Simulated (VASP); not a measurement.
# The band structure of InSe by LDA, PBEsol and r²SCAN

InSe (space group R3m, No. 160), a = 4.000 Å and c = 24.950 Å. The same cell and path were run with LDA, PBEsol and r²SCAN in VASP. Each set has its zero at its own valence-band top.

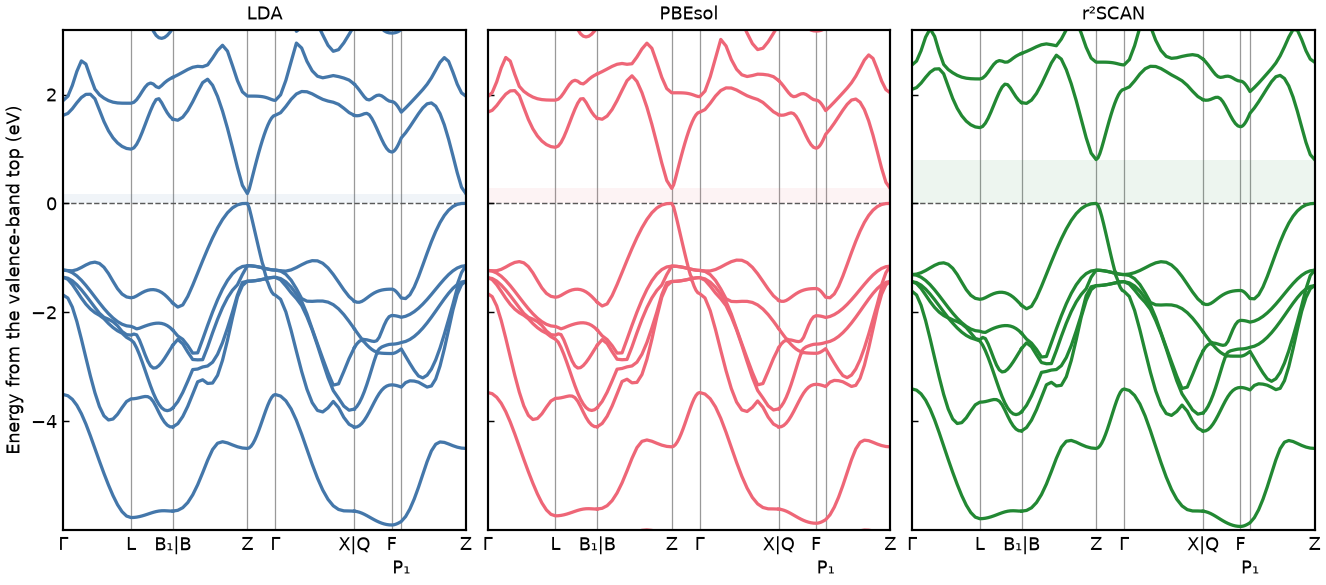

| functional | gap on the path (eV) | smallest vertical gap (eV) | valence top | conduction bottom |
| --- | --- | --- | --- | --- |
| LDA | 0.18 | 0.18 | Z | Z |
| PBEsol | 0.28 | 0.28 | Z | Z |
| r²SCAN | 0.81 | 0.81 | Z | Z |

r²SCAN gives the widest gap on this path, 0.81 eV, and LDA the narrowest, 0.18 eV: 0.63 eV apart. Both band edges stay at the same points. No spin–orbit coupling is included, which for In changes the bands noticeably.

Values given without a source come from calculations.

What the underlying runs cost (VASP, SCF and bands, InSe, 4 atoms, k-mesh 4×4×4, cutoff 400 eV), all on 8 MPI ranks of AMD EPYC 7R43 (Zen 3), shared host:

| level | wall time |
| --- | --- |
| LDA | 3 min |
| PBEsol | 3.3 min |
| r2SCAN | 12 min |
